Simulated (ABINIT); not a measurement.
# Te2W (P6_3/mmc): G0W0 in ABINIT against the screening cutoff in the self-energy

How does the gap of Te2W (P6_3/mmc) converge in the screening cutoff in the self-energy?

Calculated with ABINIT 10.8.3; PBEsol and many-body steps on it, plane waves.

**1. Set-up**

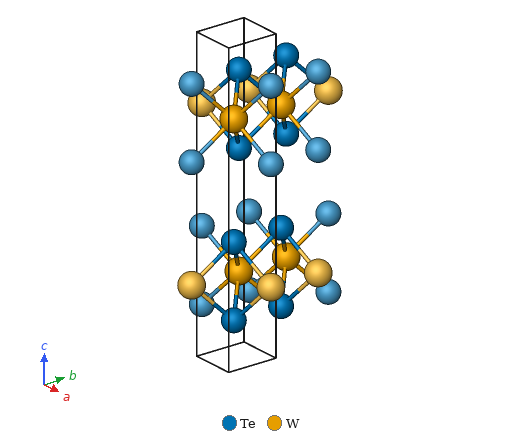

The starting structure, seen slightly off an axis (tellurium blue, tungsten orange). 1×2×1 cells are drawn. Some periodic images of atoms are drawn too.

As a file:

```cif
data_structure
_symmetry_space_group_name_H-M 'P 1'
_symmetry_Int_Tables_number 1
_cell_length_a 3.5615
_cell_length_b 3.5615
_cell_length_c 14.8472
_cell_angle_alpha 90.000
_cell_angle_beta 90.000
_cell_angle_gamma 120.000
_cell_volume 163.10
loop_
_atom_site_label
_atom_site_type_symbol
_atom_site_fract_x
_atom_site_fract_y
_atom_site_fract_z
_atom_site_occupancy
Te1 Te 0.33333 0.66667 0.87082 1
Te2 Te 0.66667 0.33333 0.12918 1
Te3 Te 0.66667 0.33333 0.37082 1
Te4 Te 0.33333 0.66667 0.62918 1
W5 W 0.33333 0.66667 0.25000 1
W6 W 0.66667 0.33333 0.75000 1
```

The cell and positions are those that the Materials Project relaxed with its own functionals (PBE, PBE+U or r2SCAN), kept fixed. Spin-orbit coupling is left out unless a step names it.

**2. Screening, 3×3×1 mesh, 416 bands, screening to 176.9 eV**

This step: ABINIT 10.8.3; RPA screening on PBEsol, plane waves, norm-conserving pseudopotentials.

The RPA dielectric matrix is built and inverted for each q.

Contents of run.abi:

```
acell 3*1.0 Angstrom
rprim 
  3.561546647824 -0.000000000006 0.000000000000
  -1.780773323907 3.084389873782 0.000000000000
  0.000000000000 0.000000000000 14.847225700000
ntypat 2
znucl 52 74
natom 6
typat 1 1 1 1 2 2
xred 
  0.333333333333 0.666666666667 0.870815100000
  0.666666666667 0.333333333333 0.129184900000
  0.666666666667 0.333333333333 0.370815100000
  0.333333333333 0.666666666667 0.629184900000
  0.333333333333 0.666666666667 0.250000000000
  0.666666666667 0.333333333333 0.750000000000
pp_dirpath "pseudos"
pseudos "Te.upf, W.upf"
ecut 34
ngkpt 3 3 1
nshiftk 1
shiftk 0 0 0
kptopt 1
chksymbreak 0
istwfk *1
occopt 1
irdwfk 1
optdriver 3
nband 416
ecuteps 6.5
inclvkb 2
awtr 1
symchi 1
indata_prefix "in"
outdata_prefix "out"
tmpdata_prefix "tmp"
```

Launch:

```
OMP_NUM_THREADS=1 mpirun -n 4 abinit run.abi > log
```

The log of the run:

```text
.Version 10.8.3 of ABINIT. v10.8.2 released Aug 2026.

 Symmetries : space group P6_3/m m c (#194); Bravais hP (primitive hexag.)
[... echo of the input left out ...]
== DATASET  1 ==================================================================
-   mpi_nproc: 4, omp_nthreads: 1 (-1 if OMP is not activated)

--- !DatasetInfo
iteration_state: {dtset: 1, }
dimensions: {natom: 6, nkpt: 3, mband: 416, nsppol: 1, nspinor: 1, nspden: 1, mpw: 10443, }
cutoff_energies: {ecut:  34.0, pawecutdg:  -1.0, }
electrons: {nelect:   9.20000000E+01, charge:   0.00000000E+00, occopt:   1.00000000E+00, tsmear:   1.00000000E-02, }

 SCREENING: Calculation of the susceptibility and dielectric matrices

 Based on a program developped by R.W. Godby, V. Olevano, G. Onida, and L. Reining.
 Incorporated in ABINIT by V. Olevano, G.-M. Rignanese, and M. Torrent.
.Using double precision arithmetic ; gwpc =  8

[... cell and pseudopotentials left out ...]
--------------------------------------------------------------------------------

 ==== K-mesh for the wavefunctions ====
 Number of points in the irreducible wedge :     3
[... list of points left out ...]
 Together with 24 symmetry operations and time-reversal symmetry
 yields     9 points in the full Brillouin Zone.

 ==== Q-mesh for the screening function ====
 Number of points in the irreducible wedge :     3
[... list of points left out ...]
 Together with 24 symmetry operations and time-reversal symmetry
 yields     9 points in the full Brillouin Zone.

 setmesh: FFT mesh size selected  =    24x   24x  108
          total number of points  =        62208

 vcoul_init : cutoff-mode = AUXILIARY_FUNCTION
 q-points for optical limit:   1
     1)      0.000010    0.000020    0.000030

- screening: taking advantage of time-reversal symmetry
- Maximum band index for partially occupied states nbvw = 46
- Remaining bands to be divided among processors   nbcw = 370
- Number of bands treated by each node ~92

 Number of electrons calculated from density =   92.0000; Expected =   92.0000
 average of density, n =  0.083587
 r_s =    1.4188
 omega_plasma =   27.8885 [eV]

 calculating chi0 at frequencies [eV] :
  1    0.000000E+00    0.000000E+00
  2    0.000000E+00    2.788846E+01

--------------------------------------------------------------------------------
  q-point number  1        q = ( 0.000000, 0.000000, 0.000000) [r.l.u.]
--------------------------------------------------------------------------------
[... chi0 elements left out ...]
 For q-point:  0.000010 0.000020 0.000030
  dielectric constant =  27.5155
  dielectric constant without local fields =  32.0601

  Average fulfillment of the sum rule on Im[epsilon] for q-point    1 :    104.51  [%]
[... wings left out ...]
  q-point number  2        q = ( 0.333333, 0.000000, 0.000000) [r.l.u.]
--------------------------------------------------------------------------------
[... chi0 elements left out ...]
  Average fulfillment of the sum rule on Im[epsilon] for q-point    2 :     98.80  [%]

 [... 1 further q-points ...]
```

It took 2.4 min on 4 MPI ranks of AMD EPYC 9R45, shared host; peak memory 2.8 GiB.

Numbers from this step:

```
ε∞ with local fields, on this mesh, along the program's q direction : 27.52
the same without local fields                                       : 32.06
plasma frequency                                                    : 27.89 eV
plane waves in the screening matrix                                 : 849
```

Local fields lower ε∞ by 14 %. On a Γ-centred mesh this coarse the value itself is usually too large, while a short band sum pulls it down.

**3. 0.7 Ha**

This step: G0W0 on PBEsol, plane waves, norm-conserving pseudopotentials.

run.abi, as its differences from that of step 2:

```diff
@@ -27,8 +27,17 @@
 irdwfk 1
-optdriver 3
+optdriver 4
 nband 416
-ecuteps 6.5
-inclvkb 2
-awtr 1
-symchi 1
+gwcalctyp 0
+ecutsigx 34
+symsigma 1
+nkptgw 2
+kptgw 
+  0.3333333333 0.3333333333 0.0000000000
+  0.0000000000 0.0000000000 0.0000000000
+bdgw 
+  45 48
+  45 48
+ecuteps 0.7
+irdscr 1
+ppmodel 1
 indata_prefix "in"
```

The log of the run:

```text
.Version 10.8.3 of ABINIT. v10.8.2 released Aug 2026.

 Symmetries : space group P6_3/m m c (#194); Bravais hP (primitive hexag.)
[... echo of the input left out ...]
== DATASET  1 ==================================================================
-   mpi_nproc: 4, omp_nthreads: 1 (-1 if OMP is not activated)

--- !DatasetInfo
iteration_state: {dtset: 1, }
dimensions: {natom: 6, nkpt: 3, mband: 416, nsppol: 1, nspinor: 1, nspden: 1, mpw: 10443, }
cutoff_energies: {ecut:  34.0, pawecutdg:  -1.0, }
electrons: {nelect:   9.20000000E+01, charge:   0.00000000E+00, occopt:   1.00000000E+00, tsmear:   1.00000000E-02, }

 SIGMA: Calculation of the GW corrections

 Based on a program developped by R.W. Godby, V. Olevano, G. Onida, and L. Reining.
 Incorporated in ABINIT by V. Olevano, G.-M. Rignanese, and M. Torrent.
.Using double precision arithmetic ; gwpc =  8

[... cell and pseudopotentials left out ...]
--------------------------------------------------------------------------------

 ==== K-mesh for the wavefunctions ====
 Number of points in the irreducible wedge :     3
[... list of points left out ...]
 Together with 24 symmetry operations and time-reversal symmetry
 yields     9 points in the full Brillouin Zone.

 ==== Q-mesh for screening function ====
 Number of points in the irreducible wedge :     3
[... list of points left out ...]
 Together with 24 symmetry operations and time-reversal symmetry
 yields     9 points in the full Brillouin Zone.

 vcoul_init : cutoff-mode = AUXILIARY_FUNCTION
 q-points for optical limit:   1
     1)      0.000010    0.000020    0.000030
 setmesh: FFT mesh size selected  =    32x   32x  150
          total number of points  =       153600

 Number of electrons calculated from density =   92.0000; Expected =   92.0000
 average of density, n =  0.083587
 r_s =    1.4188
 omega_plasma =   27.8885 [eV]

 === KS Band Gaps ===
  >>>> For spin  1
   Minimum direct gap =   0.9399 [eV], located at k-point      :   0.3333  0.3333  0.0000
   Fundamental gap    =   0.9399 [eV], Top of valence bands at :   0.3333  0.3333  0.0000
                                       Bottom of conduction at :   0.3333  0.3333  0.0000
 SIGMA fundamental parameters:
 PLASMON POLE MODEL  1
 number of plane-waves for SigmaX                10399
 number of plane-waves for SigmaC and W             41
 number of plane-waves for wavefunctions         10399
 number of bands                                   416
 number of independent spin polarizations            1
 number of spinorial components                      1
 number of k-points in IBZ                           3
 number of q-points in IBZ                           3
 number of symmetry operations                      24
 number of k-points in BZ                            9
 number of q-points in BZ                            9
 number of frequencies for dSigma/dE                 9
 frequency step for dSigma/dE [eV]                0.25
 number of omega for Sigma on real axis              0
 max omega for Sigma on real axis  [eV]           0.00
 zcut for avoiding poles [eV]                     0.10

 EPSILON^-1 parameters (SCR file):
 dimension of the eps^-1 matrix on file            849
 dimension of the eps^-1 matrix used                41
 number of plane-waves for wavefunctions         10399
 number of bands                                   416
 number of q-points in IBZ                           3
 number of frequencies                               2
 number of real frequencies                          1
 number of imag frequencies                          1

 matrix elements of self-energy operator (all in [eV])

 Perturbative Calculation

--- !SelfEnergy_ee
iteration_state: {dtset: 1, }
kpoint     : [   0.333,    0.333,    0.000, ]
spin       : 1
KS_gap     :    0.940
QP_gap     :    1.541
Delta_QP_KS:    0.601
data: !SigmaeeData |
     Band     E0 <VxcDFT>   SigX SigC(E0)      Z dSigC/dE  Sig(E)    E-E0       E
       45   7.170 -14.377 -15.387   1.514   0.801  -0.249 -13.974   0.403   7.573
       46   7.325 -14.879 -15.850   1.524   0.801  -0.249 -14.437   0.443   7.767
       47   8.264 -15.555 -10.612  -3.632   0.796  -0.257 -14.511   1.044   9.308
       48   8.264 -15.555 -10.612  -3.632   0.796  -0.257 -14.511   1.044   9.308

--- !SelfEnergy_ee
iteration_state: {dtset: 1, }
kpoint     : [   0.000,    0.000,    0.000, ]
spin       : 1
KS_gap     :    3.025
QP_gap     :    2.901
Delta_QP_KS:   -0.124
data: !SigmaeeData |
     Band     E0 <VxcDFT>   SigX SigC(E0)      Z dSigC/dE  Sig(E)    E-E0       E
       45   6.480 -13.801 -14.633   1.286   0.799  -0.252 -13.438   0.363   6.843
       46   7.256 -15.013 -15.555   1.126   0.800  -0.249 -14.545   0.468   7.723
       47  10.281 -13.981 -10.385  -3.172   0.812  -0.232 -13.637   0.344  10.625
       48  10.281 -13.981 -10.385  -3.172   0.812  -0.232 -13.637   0.344  10.625

== END DATASET(S) ==============================================================
================================================================================

 -outvars: echo values of variables after computation  --------
           etotal      0.0000000000E+00
            nband         416
             nkpt           3
          spgroup         194
 [... the other variables as echoed above ...]

 Calculation completed.
```

Wall time 6.8 s (4 MPI ranks); peak memory 1.1 GiB; 26 s of CPU time.

Numbers from this step:

| Quantity | Value |
| --- | --- |
| G0W0 gap on the points computed | 1.541 eV |
| starting gap on the mesh | 0.9399 eV |
| k of the valence top | 0.3333, 0.3333, 0 |
| k of the conduction bottom | 0.3333, 0.3333, 0 |
| Z at the valence top | 0.801 |
| Z at the conduction bottom | 0.796 |
| least direct G0W0 gap on the computed points | 1.541 eV |

**4. 1.3 Ha**

run.abi, as its differences from that of step 3:

```diff
@@ -39,3 +39,3 @@
   45 48
-ecuteps 0.7
+ecuteps 1.3
 irdscr 1
```

The log of the run:

```text
.Version 10.8.3 of ABINIT. v10.8.2 released Aug 2026.

 Symmetries : space group P6_3/m m c (#194); Bravais hP (primitive hexag.)
[... echo of the input left out ...]
== DATASET  1 ==================================================================
-   mpi_nproc: 4, omp_nthreads: 1 (-1 if OMP is not activated)

--- !DatasetInfo
iteration_state: {dtset: 1, }
dimensions: {natom: 6, nkpt: 3, mband: 416, nsppol: 1, nspinor: 1, nspden: 1, mpw: 10443, }
cutoff_energies: {ecut:  34.0, pawecutdg:  -1.0, }
electrons: {nelect:   9.20000000E+01, charge:   0.00000000E+00, occopt:   1.00000000E+00, tsmear:   1.00000000E-02, }

 SIGMA: Calculation of the GW corrections

 Based on a program developped by R.W. Godby, V. Olevano, G. Onida, and L. Reining.
 Incorporated in ABINIT by V. Olevano, G.-M. Rignanese, and M. Torrent.
.Using double precision arithmetic ; gwpc =  8

[... cell and pseudopotentials left out ...]
--------------------------------------------------------------------------------

 ==== K-mesh for the wavefunctions ====
 Number of points in the irreducible wedge :     3
[... list of points left out ...]
 Together with 24 symmetry operations and time-reversal symmetry
 yields     9 points in the full Brillouin Zone.

 ==== Q-mesh for screening function ====
 Number of points in the irreducible wedge :     3
[... list of points left out ...]
 Together with 24 symmetry operations and time-reversal symmetry
 yields     9 points in the full Brillouin Zone.

 vcoul_init : cutoff-mode = AUXILIARY_FUNCTION
 q-points for optical limit:   1
     1)      0.000010    0.000020    0.000030
 setmesh: FFT mesh size selected  =    32x   32x  150
          total number of points  =       153600

 Number of electrons calculated from density =   92.0000; Expected =   92.0000
[...]
number of omega for Sigma on real axis              0
 max omega for Sigma on real axis  [eV]           0.00
 zcut for avoiding poles [eV]                     0.10

 EPSILON^-1 parameters (SCR file):
 dimension of the eps^-1 matrix on file            849
 dimension of the eps^-1 matrix used                81
 number of plane-waves for wavefunctions         10399
 number of bands                                   416
 number of q-points in IBZ                           3
 number of frequencies                               2
 number of real frequencies                          1
 number of imag frequencies                          1

 matrix elements of self-energy operator (all in [eV])

 Perturbative Calculation

--- !SelfEnergy_ee
iteration_state: {dtset: 1, }
kpoint     : [   0.333,    0.333,    0.000, ]
spin       : 1
KS_gap     :    0.940
QP_gap     :    1.489
Delta_QP_KS:    0.549
data: !SigmaeeData |
     Band     E0 <VxcDFT>   SigX SigC(E0)      Z dSigC/dE  Sig(E)    E-E0       E
       45   7.170 -14.377 -15.387   1.161   0.786  -0.272 -14.259   0.119   7.288
       46   7.325 -14.879 -15.850   1.167   0.786  -0.273 -14.725   0.155   7.479
       47   8.264 -15.555 -10.612  -4.043   0.782  -0.279 -14.851   0.704   8.968
[...]
--- !SelfEnergy_ee
iteration_state: {dtset: 1, }
kpoint     : [   0.000,    0.000,    0.000, ]
spin       : 1
KS_gap     :    3.025
QP_gap     :    2.915
Delta_QP_KS:   -0.110
data: !SigmaeeData |
     Band     E0 <VxcDFT>   SigX SigC(E0)      Z dSigC/dE  Sig(E)    E-E0       E
[...]
47  10.281 -13.981 -10.385  -3.471   0.800  -0.250 -13.881   0.100  10.380
       48  10.281 -13.981 -10.385  -3.471   0.800  -0.250 -13.881   0.100  10.380

== END DATASET(S) ==============================================================
================================================================================

 -outvars: echo values of variables after computation  --------
           etotal      0.0000000000E+00
            nband         416
             nkpt           3
          spgroup         194
 [... the other variables as echoed above ...]

 Calculation completed.
```

Elapsed: 7.3 s, on 4 MPI ranks; peak memory 1.1 GiB.

Numbers from this step:

- G0W0 gap on the points computed: 1.489 eV
- starting gap on the mesh: 0.9399 eV
- k of the valence top: 0.3333, 0.3333, 0
- k of the conduction bottom: 0.3333, 0.3333, 0
- Z at the valence top: 0.786
- Z at the conduction bottom: 0.782
- least direct G0W0 gap on the computed points: 1.489 eV

**5. 2.3 Ha**

The self-energy is evaluated for the states that the input lists, and the levels follow from it, in one-shot runs by the linearised quasiparticle equation.

run.abi, as its differences from that of step 4:

```diff
@@ -39,3 +39,3 @@
   45 48
-ecuteps 1.3
+ecuteps 2.3
 irdscr 1
```

The log of the run:

```text
.Version 10.8.3 of ABINIT. v10.8.2 released Aug 2026.

 Symmetries : space group P6_3/m m c (#194); Bravais hP (primitive hexag.)
[... echo of the input left out ...]
== DATASET  1 ==================================================================
-   mpi_nproc: 4, omp_nthreads: 1 (-1 if OMP is not activated)

--- !DatasetInfo
iteration_state: {dtset: 1, }
dimensions: {natom: 6, nkpt: 3, mband: 416, nsppol: 1, nspinor: 1, nspden: 1, mpw: 10443, }
cutoff_energies: {ecut:  34.0, pawecutdg:  -1.0, }
[...]
Band     E0 <VxcDFT>   SigX SigC(E0)      Z dSigC/dE  Sig(E)    E-E0       E
[...]
47  10.281 -13.981 -10.385  -3.657   0.794  -0.260 -14.030  -0.049  10.232
       48  10.281 -13.981 -10.385  -3.657   0.794  -0.260 -14.030  -0.049  10.232

== END DATASET(S) ==============================================================
================================================================================

 -outvars: echo values of variables after computation  --------
           etotal      0.0000000000E+00
            nband         416
             nkpt           3
          spgroup         194
 [... the other variables as echoed above ...]

 Calculation completed.
```

It took 9.5 s on 4 MPI ranks; peak memory 1.4 GiB; 37 s of CPU time.

Numbers from this step:

```
G0W0 gap on the points computed              : 1.488 eV
starting gap on the mesh                     : 0.9399 eV
k of the valence top                         : 0.3333, 0.3333, 0
k of the conduction bottom                   : 0.3333, 0.3333, 0
least direct G0W0 gap on the computed points : 1.488 eV
```

The gap on the mesh goes from 0.94 eV to 1.49 eV, a correction of +0.55 eV.

**6. 3.2 Ha**

run.abi, as its differences from that of step 5:

```diff
@@ -39,3 +39,3 @@
   45 48
-ecuteps 2.3
+ecuteps 3.2
 irdscr 1
```

The log of the run:

```text
.Version 10.8.3 of ABINIT. v10.8.2 released Aug 2026.

 Symmetries : space group P6_3/m m c (#194); Bravais hP (primitive hexag.)
[... echo of the input left out ...]
== DATASET  1 ==================================================================
-   mpi_nproc: 4, omp_nthreads: 1 (-1 if OMP is not activated)

--- !DatasetInfo
iteration_state: {dtset: 1, }
dimensions: {natom: 6, nkpt: 3, mband: 416, nsppol: 1, nspinor: 1, nspden: 1, mpw: 10443, }
cutoff_energies: {ecut:  34.0, pawecutdg:  -1.0, }
[...]
Band     E0 <VxcDFT>   SigX SigC(E0)      Z dSigC/dE  Sig(E)    E-E0       E
[...]
47  10.281 -13.981 -10.385  -3.765   0.790  -0.266 -14.115  -0.134  10.147
       48  10.281 -13.981 -10.385  -3.765   0.790  -0.266 -14.115  -0.134  10.147

== END DATASET(S) ==============================================================
================================================================================

 -outvars: echo values of variables after computation  --------
           etotal      0.0000000000E+00
            nband         416
             nkpt           3
          spgroup         194
 [... the other variables as echoed above ...]

 Calculation completed.
```

Run time: 15 s. Hardware: 4 MPI ranks; peak memory 1.5 GiB; 58 s of CPU time.

Numbers from this step:

```
G0W0 gap on the points computed              : 1.486 eV
starting gap on the mesh                     : 0.9399 eV
k of the valence top                         : 0.3333, 0.3333, 0
k of the conduction bottom                   : 0.3333, 0.3333, 0
least direct G0W0 gap on the computed points : 1.486 eV
```

Against the run before, the gap moves by −0.002 eV.

(Part 1 of 2 ends here.)

[Paths, hosts, dates, memory and timing lines, banners, echoed tables and standing remarks are left out of the program output.]

[Logs are printed without paths, hosts, clocks, repeated set-up lines and the standing remarks that a program may print on its own settings, such as how far it seeks lower states.]

[Runs of the session that timed out or met a known fault of the program may be left out.]

[Hosts, paths, dates, database ids (printed as entryN), source tags and the programs' standing remarks are cut or masked in the printed files.]

[G0W0 gaps are taken among the corrected bands and points alone; a level outside them can change the order at an edge.]

[Where the unnamed code stands beside ABINIT at settings called matched, ABINIT's density can come from a denser mesh and the files from another edition; pairs whose starting gaps differed by over 0.03 eV were left out, so agreement reads better than it is.]
